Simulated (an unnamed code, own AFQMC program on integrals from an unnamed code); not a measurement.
# The oxygen atom (singlet): quantum Monte Carlo beside coupled cluster, cc-pVQZ

Aim: compute the oxygen atom (singlet) with auxiliary-field quantum Monte Carlo on the same integrals as coupled cluster, and set the energies side by side.

Method: cc-pVQZ, frozen cores; program: unnamed code, Gaussian basis, and an in-house AFQMC program on its integrals; all values are calculated.

The runs, in order: Full CI; PBE (unrestricted); CCSD(T) on RHF; r2SCAN (unrestricted); PBE0 (unrestricted); B3LYP (unrestricted); wB97M-V (unrestricted); B2PLYP (unrestricted); Full CI; CCSDT(Q) on RHF; Phaseless AFQMC, CISD trial on RHF; Phaseless AFQMC, single-determinant trial on RHF; UHF; CCSD(T) on UHF; CCSDT(Q) on UHF; Phaseless AFQMC, CISD trial on UHF; Phaseless AFQMC, single-determinant trial on UHF; Free-projection AFQMC, CISD trial on UHF.

14 further runs of the same task are left out: 4 that didn't finish, 10 set aside as unsound or not needed.

## 1. The atom

A free atom, in its lowest state of this spin that the program finds.

1 atom, charge 0, spin multiplicity 1.

## 2. Full CI

in.yaml reads:

```yaml
crystal:
  periodic: [false, false, false]
  atoms:
    - {symbol: O, position_ang: [0.000000, 0.000000, 0.000000]}
basis:
  gaussian: {orbitals: cc-pVQZ}
correlation: {method: fci, electrons: outside_noble_gas}
```

The run is started by

```sh
$ dft run in.yaml --threads 1 --pin off --events-out ev --progress --plain --max-ram 16896MiB --backend cuda --devices 0, --max-vram 18GiB
```

Log:

```text
Functional definition: HF
  name "HF"
  cite "Fock, Z. Phys. 61, 126 (1930) doi:10.1007/BF01340294"
  parent pbe
  exchange = exact_x
  correlation = 0
576 factors; integrals over basis functions are off by at most 3.3e-8 eV
mean field evaluation 1: about -2032.1818 eV, gradient 1.1e1 eV
mean field evaluation 2: about -2032.1818 eV, gradient 1.1e1 eV
mean field evaluation 4: about -2032.4085 eV, gradient 5.8e-1 eV
mean field evaluation 8: about -2032.4095 eV, gradient 3.0e-5 eV
mean field evaluation 16: about -2032.4095 eV, gradient 1.2e-5 eV
mean field -2032.40946487 eV, -74.6896702174 hartree, gradient 6.1e-7 eV, S^2 0.000000; 3 other end points of the search recorded, 0 dependent functions left out; unrestricted orbitals would lower it
mean field evaluation 32: about -2033.0253 eV, gradient 8.8e0 eV
unrestricted determinant -2034.90421282 eV, -74.7813505134 hartree, S^2 1.0090
1 core orbitals not correlated: weight in the atoms' cores, before any rotation towards them, 1.000 or more for the frozen orbitals, at most 0.000 for the correlated occupied ones
reference -2032.40946487 eV, -74.6896702174 hartree; 3, 3 occupied and 51, 51 virtual orbitals, 576 factors
state -2038.69678673 eV, -74.9207250338 hartree
Total energy: -2038.69678673 eV, -74.9207250338 hartree
```

Run time: 23 s. Hardware: 1 × NVIDIA H100 80GB HBM3 with 1 thread of AMD EPYC 7R13 (Zen 3), shared host.

From the report: 76,908,800 determinants, symmetry Ag.

## 3. PBE (unrestricted)

in.yaml reads:

```yaml
crystal:
  periodic: [false, false, false]
  atoms:
    - {symbol: O, position_ang: [0.000000, 0.000000, 0.000000]}
basis:
  gaussian: {orbitals: cc-pVQZ}
magnetization: {spin_polarized: true, initial_magnetization: 0}
hamiltonian: {xc: {name: PBE}}
output: {orbitals: {seedname: orbitals}}
```

The run is started by

```sh
$ dft run in.yaml --threads 1 --pin off --events-out ev --progress --plain --max-ram 5632MiB --backend cpu
```

Log:

```text
Functional definition: PBE
  name "PBE"
  cite "Perdew, Burke & Ernzerhof, Phys. Rev. Lett. 77, 3865 (1996) doi:10.1103/PhysRevLett.77.3865"
  parent pbe
  parameter kappa = 0.804
  parameter beta = 0.06672455060314922
  exchange = pbe_x(kappa = kappa, mu = beta*pi^2/3)
  correlation = pbe_c(beta = beta)
192 factors; their error is unknown
mean field evaluation 1: about -2037.9790 eV, gradient 1.0e1 eV
mean field evaluation 2: about -2037.8385 eV, gradient 1.3e1 eV
mean field evaluation 4: about -2038.2029 eV, gradient 6.1e0 eV
mean field evaluation 8: about -2038.2035 eV, gradient 6.0e0 eV
mean field evaluation 16: about -2038.6479 eV, gradient 2.5e0 eV
mean field evaluation 32: about -2038.0713 eV, gradient 9.5e0 eV
mean field evaluation 64: about -2040.2179 eV, gradient 9.9e0 eV
mean field evaluation 96: about -2040.4681 eV, gradient 1.4e-1 eV
mean field -2040.46835884 eV, -74.9858291084 hartree, gradient 1.2e-5 eV, S^2 1.002772; 11 other end points of the search recorded, 0 dependent functions left out
reference -2040.46837205 eV, -74.9858295937 hartree; 4, 4 occupied and 51, 51 virtual orbitals, 192 factors
Total energy: -2040.46837205 eV, -74.9858295937 hartree
```

Run time: 1.3 s. Hardware: 1 thread of AMD EPYC 7R13 (Zen 3), shared host.

From the report: ⟨S²⟩ of the determinant 1.003 (pure singlet: 0.00). The determinant is far from a pure spin state, so its energy mixes those of several spin states (harmless only where they are near-degenerate, as at dissociation).

## 4. CCSD(T) on RHF

in.yaml reads:

```yaml
crystal:
  periodic: [false, false, false]
  atoms:
    - {symbol: O, position_ang: [0.000000, 0.000000, 0.000000]}
basis:
  gaussian: {orbitals: cc-pVQZ}
magnetization: {spin_polarized: false}
correlation: {method: ccsd_t, electrons: outside_noble_gas, hamiltonian_folder: ham}
```

The run is started by

```sh
$ dft run in.yaml --threads 1 --pin off --events-out ev --progress --plain --max-ram 16896MiB --backend cuda --devices 0, --max-vram 18GiB
```

Log, shortened:

```text
Functional definition: HF
  name "HF"
  cite "Fock, Z. Phys. 61, 126 (1930) doi:10.1007/BF01340294"
  parent pbe
[...]
338 factors; integrals over basis functions are off by at most 9.7e-5 eV
[...]
mean field -2032.40946498 eV, -74.6896702212 hartree, gradient 2.1e-6 eV, S^2 0.000000; 4 other end points of the search recorded, 0 dependent functions left out; unrestricted orbitals would lower it
unrestricted determinant -2034.90421296 eV, -74.7813505187 hartree, S^2 1.0090
1 core orbitals not correlated: weight in the atoms' cores, before any rotation towards them, 1.000 or more for the frozen orbitals, at most 0.000 for the correlated occupied ones
reference -2032.40946498 eV, -74.6896702212 hartree; 3, 3 occupied and 51, 51 virtual orbitals, 338 factors
second order -4.92881767 eV of doubles, -0.00000000 eV of singles
cycle   1  -5.33647753 eV  change   -4.1e-1 eV  update   4.6e-2
[...]
cycle  10  -5.78287947 eV  change    6.3e-6 eV  update   8.9e-7
perturbative correction -0.30081528 eV, -0.0110547575 hartree
Total energy: -2038.49315972 eV, -74.9132418793 hartree
```

Wall time 2.8 s (1 × NVIDIA H100 80GB HBM3 with 1 thread of AMD EPYC 7R13 (Zen 3), shared host).

From the report: correlation -6.0837 eV; T1 0.005; largest double amplitude 0.23.

This run also writes the integrals to the folder ham.

## 5. r2SCAN (unrestricted)

in.yaml reads:

```yaml
crystal:
  periodic: [false, false, false]
  atoms:
    - {symbol: O, position_ang: [0.000000, 0.000000, 0.000000]}
basis:
  gaussian: {orbitals: cc-pVQZ}
magnetization: {spin_polarized: true, initial_magnetization: 0}
hamiltonian: {xc: {name: r2SCAN}}
```

The run is started by

```sh
$ dft run in.yaml --threads 1 --pin off --events-out ev --progress --plain --max-ram 5632MiB --backend cpu
```

Log, shortened:

```text
Functional definition: r2SCAN
  name "r2SCAN"
  cite "Furness, Kaplan, Ning, Perdew & Sun, J. Phys. Chem. Lett. 11, 8208 (2020) doi:10.1021/acs.jpclett.0c02405"
  cite "Furness, Kaplan, Ning, Perdew & Sun, J. Phys. Chem. Lett. 11, 9248 (2020) doi:10.1021/acs.jpclett.0c03077"
  parent r2scan
[...]
192 factors; their error is unknown
[...]
mean field -2041.87619575 eV, -75.0375661603 hartree, gradient 4.5e-5 eV, S^2 1.005665; 6 other end points of the search recorded, 0 dependent functions left out
reference -2041.87619889 eV, -75.0375662757 hartree; 4, 4 occupied and 51, 51 virtual orbitals, 192 factors
Total energy: -2041.87619889 eV, -75.0375662757 hartree
```

Run time: 1.8 s. Hardware: 1 thread of AMD EPYC 7R13 (Zen 3), shared host.

From the report: ⟨S²⟩ of the determinant 1.006 (pure singlet: 0.00). The determinant is far from a pure spin state, so its energy mixes those of several spin states (harmless only where they are near-degenerate, as at dissociation).

## 6. PBE0 (unrestricted)

in.yaml: that of step 5 with these lines changed.

```diff
@@ -7,2 +7,3 @@
 magnetization: {spin_polarized: true, initial_magnetization: 0}
-hamiltonian: {xc: {name: r2SCAN}}
+hamiltonian: {xc: {name: PBE0}}
+output: {orbitals: {seedname: orbitals}}
```

The command is unchanged.

Log:

```text
Functional definition: PBE0
  name "PBE0"
  cite "Adamo & Barone, J. Chem. Phys. 110, 6158 (1999) doi:10.1063/1.478522"
  cite "Perdew, Burke & Ernzerhof, Phys. Rev. Lett. 77, 3865 (1996) doi:10.1103/PhysRevLett.77.3865"
  parent pbe
  parameter a = 0.25
  parameter kappa = 0.804
  parameter beta = 0.06672455060314922
  exchange = (1 - a)*pbe_x(kappa = kappa, mu = beta*pi^2/3) + a*exact_x
  correlation = pbe_c(beta = beta)
192 factors; their error is unknown
mean field evaluation 1: about -2038.3139 eV, gradient 6.7e0 eV
mean field evaluation 2: about -2038.3800 eV, gradient 3.6e0 eV
mean field evaluation 4: about -2038.4202 eV, gradient 2.6e-2 eV
mean field evaluation 8: about -2038.4163 eV, gradient 1.9e-3 eV
mean field evaluation 16: about -2040.2488 eV, gradient 2.9e0 eV
mean field evaluation 32: about -2038.4202 eV, gradient 4.8e-2 eV
mean field -2040.66661843 eV, -74.9931150138 hartree, gradient 1.0e-5 eV, S^2 1.003833; 4 other end points of the search recorded, 0 dependent functions left out
reference -2040.66662796 eV, -74.9931153639 hartree; 4, 4 occupied and 51, 51 virtual orbitals, 192 factors
Total energy: -2040.66662796 eV, -74.9931153639 hartree
```

Wall time 0.67 s (1 thread of AMD EPYC 7R13 (Zen 3), shared host).

From the report: ⟨S²⟩ of the determinant 1.004 (pure singlet: 0.00). The determinant is far from a pure spin state, so its energy mixes those of several spin states (harmless only where they are near-degenerate, as at dissociation).

## 7. B3LYP (unrestricted)

in.yaml: that of step 6 with these lines changed.

```diff
@@ -7,3 +7,2 @@
 magnetization: {spin_polarized: true, initial_magnetization: 0}
-hamiltonian: {xc: {name: PBE0}}
-output: {orbitals: {seedname: orbitals}}
+hamiltonian: {xc: {name: B3LYP}}
```

Same command.

Log, shortened:

```text
Functional definition: B3LYP
  name "B3LYP"
  cite "Stephens, Devlin, Chabalowski & Frisch, J. Phys. Chem. 98, 11623 (1994) doi:10.1021/j100096a001"
  cite "Becke, Phys. Rev. A 38, 3098 (1988) doi:10.1103/PhysRevA.38.3098"
  cite "Lee, Yang & Parr, Phys. Rev. B 37, 785 (1988) doi:10.1103/PhysRevB.37.785"
  cite "Vosko, Wilk & Nusair, Can. J. Phys. 58, 1200 (1980) doi:10.1139/p80-159"
[...]
192 factors; their error is unknown
[...]
mean field -2042.83119164 eV, -75.0726616120 hartree, gradient 1.3e-5 eV, S^2 1.003002; 4 other end points of the search recorded, 0 dependent functions left out
reference -2042.83130276 eV, -75.0726656958 hartree; 4, 4 occupied and 51, 51 virtual orbitals, 192 factors
Total energy: -2042.83130276 eV, -75.0726656958 hartree
```

Run time: 0.54 s. Hardware: 1 thread of AMD EPYC 7R13 (Zen 3), shared host.

From the report: ⟨S²⟩ of the determinant 1.003 (pure singlet: 0.00). The determinant is far from a pure spin state, so its energy mixes those of several spin states (harmless only where they are near-degenerate, as at dissociation).

## 8. wB97M-V (unrestricted)

in.yaml: that of step 7 with these lines changed.

```diff
@@ -7,2 +7,3 @@
 magnetization: {spin_polarized: true, initial_magnetization: 0}
-hamiltonian: {xc: {name: B3LYP}}
+hamiltonian: {xc: {name: wB97M-V}}
+output: {orbitals: {seedname: orbitals}}
```

Launched as before.

Log, shortened:

```text
Functional definition: wB97M-V
  name "wB97M-V"
  cite "Mardirossian & Head-Gordon, J. Chem. Phys. 144, 214110 (2016) doi:10.1063/1.4952647"
  cite "Becke, J. Chem. Phys. 107, 8554 (1997) doi:10.1063/1.475007"
  cite "Vydrov & Van Voorhis, J. Chem. Phys. 133, 244103 (2010) doi:10.1063/1.3521275"
  # Of w^i u^j: cxij and so on, Table III.
[...]
  gx(w, u) = 1 - cx + cx01*u + cx10*w
  gss(w, u) = css00 + css04*u^4 + css10*w + css20*w^2 + css43*w^4*u^3
  gos(w, u) = cos00 + cos10*w + (cos20 + cos21*u)*w^2 + (cos60 + cos61*u)*w^6
[...]
      + integral(e_c_pw_mod_opposite_spin*gos(b97_w_opposite, b97_u_opposite)) + vv10(b, c)
192 factors; their error is unknown
36 factors; integrals over basis functions are off by at most 1.4e-4 eV
[...]
mean field -2042.11506607 eV, -75.0463444827 hartree, gradient 6.2e-6 eV, S^2 1.002248; 4 other end points of the search recorded, 0 dependent functions left out
reference -2042.11507926 eV, -75.0463449675 hartree; 4, 4 occupied and 51, 51 virtual orbitals, 192 factors
Total energy: -2042.11507926 eV, -75.0463449675 hartree
```

Wall time 1.2 s (1 thread of AMD EPYC 7R13 (Zen 3), shared host).

From the report: ⟨S²⟩ of the determinant 1.002 (pure singlet: 0.00). The determinant is far from a pure spin state, so its energy mixes those of several spin states (harmless only where they are near-degenerate, as at dissociation).

## 9. B2PLYP (unrestricted)

in.yaml reads:

```yaml
crystal:
  periodic: [false, false, false]
  atoms:
    - {symbol: O, position_ang: [0.000000, 0.000000, 0.000000]}
basis:
  gaussian: {orbitals: cc-pVQZ}
magnetization: {spin_polarized: true, initial_magnetization: 0}
hamiltonian: {xc: {name: B2PLYP}}
correlation: {electrons: outside_noble_gas}
```

Launched as before.

Log, shortened:

```text
Functional definition: B2PLYP
  name "B2PLYP"
  cite "Grimme, J. Chem. Phys. 124, 034108 (2006) doi:10.1063/1.2148954"
  cite "Becke, Phys. Rev. A 38, 3098 (1988) doi:10.1103/PhysRevA.38.3098"
  cite "Lee, Yang & Parr, Phys. Rev. B 37, 785 (1988) doi:10.1103/PhysRevB.37.785"
[...]
338 factors; integrals over basis functions are off by at most 9.7e-5 eV
[...]
mean field -2040.31929222 eV, -74.9803510111 hartree, gradient 1.2e-6 eV, S^2 1.005005; 4 other end points of the search recorded, 0 dependent functions left out
1 core orbitals not correlated: weight in the atoms' cores, before any rotation towards them, 1.000 or more for the frozen orbitals, at most 0.000 for the correlated occupied ones
reference -2040.31936105 eV, -74.9803535404 hartree; 3, 3 occupied and 51, 51 virtual orbitals, 338 factors
second order -4.96647659 eV of doubles, -0.00000000 eV of singles
Total energy: -2041.66030973 eV, -75.0296324954 hartree
```

Run time: 0.63 s. Hardware: 1 thread of AMD EPYC 7R13 (Zen 3), shared host.

From the report: ⟨S²⟩ of the determinant 1.005 (pure singlet: 0.00). The determinant is far from a pure spin state, so its energy mixes those of several spin states (harmless only where they are near-degenerate, as at dissociation).

## 10. Full CI

in.yaml reads:

```yaml
hamiltonian:
  integrals:
    folder: ../ham
correlation: {method: fci}
```

The run is started by

```sh
$ dft run in.yaml --threads 1 --pin off --events-out ev --progress --plain --max-ram 16896MiB --backend cuda --devices 0, --max-vram 18GiB
```

Log:

```text
Functional definition: HF
  name "HF"
  cite "Fock, Z. Phys. 61, 126 (1930) doi:10.1007/BF01340294"
  parent pbe
  exchange = exact_x
  correlation = 0
reference -2032.40946498 eV, -74.6896702212 hartree; 3, 3 occupied and 51, 51 virtual orbitals, 338 factors
state -2038.69678395 eV, -74.9207249317 hartree
Total energy: -2038.69678395 eV, -74.9207249317 hartree
```

Wall time 22 s (1 × NVIDIA H100 80GB HBM3 with 1 thread of AMD EPYC 7R13 (Zen 3), shared host).

From the report: 76,908,800 determinants.

## 11. CCSDT(Q) on RHF

in.yaml reads:

```yaml
crystal:
  periodic: [false, false, false]
  atoms:
    - {symbol: O, position_ang: [0.000000, 0.000000, 0.000000]}
basis:
  gaussian: {orbitals: cc-pVQZ}
magnetization: {spin_polarized: false}
correlation: {method: ccsdt_q, electrons: outside_noble_gas}
```

The command is unchanged.

Log, shortened:

```text
Functional definition: HF
  name "HF"
  cite "Fock, Z. Phys. 61, 126 (1930) doi:10.1007/BF01340294"
  parent pbe
[...]
576 factors; integrals over basis functions are off by at most 3.3e-8 eV
[...]
mean field -2032.40946487 eV, -74.6896702174 hartree, gradient 6.1e-7 eV, S^2 0.000000; 4 other end points of the search recorded, 0 dependent functions left out; unrestricted orbitals would lower it
unrestricted determinant -2034.90421282 eV, -74.7813505134 hartree, S^2 1.0090
1 core orbitals not correlated: weight in the atoms' cores, before any rotation towards them, 1.000 or more for the frozen orbitals, at most 0.000 for the correlated occupied ones
reference -2032.40946487 eV, -74.6896702174 hartree; 3, 3 occupied and 51, 51 virtual orbitals, 576 factors
second order -4.92882486 eV of doubles, -0.00000000 eV of singles
cycle   1  -5.33648087 eV  change   -4.1e-1 eV  update   5.1e-2
[...]
cycle  17  -6.19387001 eV  change    3.6e-7 eV  update   1.2e-7
perturbative correction -0.09403315 eV, -0.0034556546 hartree
Total energy: -2038.69736804 eV, -74.9207463967 hartree
```

Run time: 3.5 s. Hardware: 1 × NVIDIA H100 80GB HBM3 with 1 thread of AMD EPYC 7R13 (Zen 3), shared host.

From the report: correlation -6.2879 eV; T1 0.005; largest double amplitude 0.42.

## 12. Phaseless AFQMC, CISD trial on RHF

It reads the integrals that the CCSD(T) run on this determinant wrote.

The run is started by

```sh
$ afqmc ham --method phaseless --trial cisd --walkers 4000 --populations 20 --least-time 60 --time-step 0.005 --steps-per-block 50 --equilibration-blocks 28 --max-blocks 4000 --target-error 0.00015 --factor-cut 1e-05 --seed 391 --release-times 0.24,0.51,0.99,1.62,2.4 --release-step 0.03 --release-every 3 --taylor-order 6
```

Log:

```text
orbitals 54  electrons 3 3  factors 338 of 338
reference energy -74.68967022 Eh
CCSD correlation -0.21251699 Eh in 11 cycles, weight of the determinant in the CISD state 0.8551
energy of the start -74.902191 Eh
 block  time / (1/Eh)  mean weight  energy / Eh
     1     0.250  0.9995  -74.902960
     2     0.500  1.0000  -74.904872
     3     0.750  0.9998  -74.906122
     4     1.000  0.9994  -74.906866
     5     1.250  0.9999  -74.907400
     6     1.500  0.9996  -74.907628
     7     1.750  1.0000  -74.907982
     8     2.000  1.0003  -74.908292
     9     2.250  1.0001  -74.907868
    10     2.500  1.0000  -74.908548
    13     3.250  0.9998  -74.909523
    17     4.250  1.0001  -74.910549
    21     5.250  0.9997  -74.912599
    25     6.250  1.0001  -74.912547
    29     7.250  1.0002  -74.914309
    33     8.250  0.9994  -74.915305
    37     9.250  1.0001  -74.918439
    41    10.250  0.9997  -74.917344
    45    11.250  0.9997  -74.919448
    49    12.250  0.9994  -74.919903
    53    13.250  0.9995  -74.922342
    57    14.250  1.0004  -74.920198
    61    15.250  0.9990  -74.920442
    65    16.250  1.0000  -74.918135
    69    17.250  0.9994  -74.921774
    73    18.250  0.9992  -74.919218
    77    19.250  0.9992  -74.918755
    81    20.250  1.0003  -74.918775
    85    21.250  1.0001  -74.919894
    89    22.250  0.9998  -74.920147
    93    23.250  0.9997  -74.920746
    97    24.250  1.0000  -74.920308
   101    25.250  1.0003  -74.920743
   105    26.250  1.0002  -74.919119
   109    27.250  0.9999  -74.919355
   113    28.250  1.0007  -74.921473
   117    29.250  0.9994  -74.920301
   121    30.250  1.0005  -74.921870
   125    31.250  0.9993  -74.920885
   129    32.250  1.0007  -74.920756
   133    33.250  1.0003  -74.920403
   137    34.250  0.9998  -74.919225
   141    35.250  0.9999  -74.920618
   145    36.250  0.9994  -74.921240
   149    37.250  1.0000  -74.920128
   153    38.250  1.0007  -74.921217
   157    39.250  1.0007  -74.919891
   161    40.250  0.9996  -74.920741
   165    41.250  0.9996  -74.921196
   169    42.250  1.0007  -74.919690
   173    43.250  0.9997  -74.920572
   177    44.250  0.9998  -74.922476
   181    45.250  1.0009  -74.920347
   185    46.250  0.9996  -74.919777
error from the spread of 20 populations
released: time / (1/Eh)  energy / Eh  error  mean overlap
  0.24  -74.920453  0.000145  0.9943
  0.51  -74.920520  0.000173  0.9920
  0.99  -74.920246  0.000151  0.9880
  1.62  -74.921140  0.000224  0.9764
  2.40  -74.920468  0.000315  0.9587
energy -74.919951 +/- 0.000111 Eh
```

Hardware: 1 × NVIDIA H100 80GB HBM3 with 2 threads of AMD EPYC 7R13 (Zen 3), shared host.

Energy -2038.6757 ± 0.0030 eV. The run doesn't count as converged. Caveats: constraint bias not in the error; halves of the run differ.

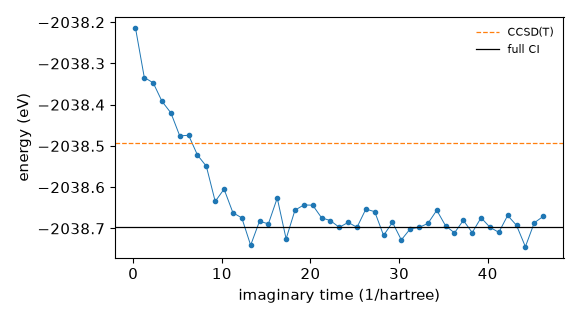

Block energies along the walk.

(Part 1 of 2 ends here.)
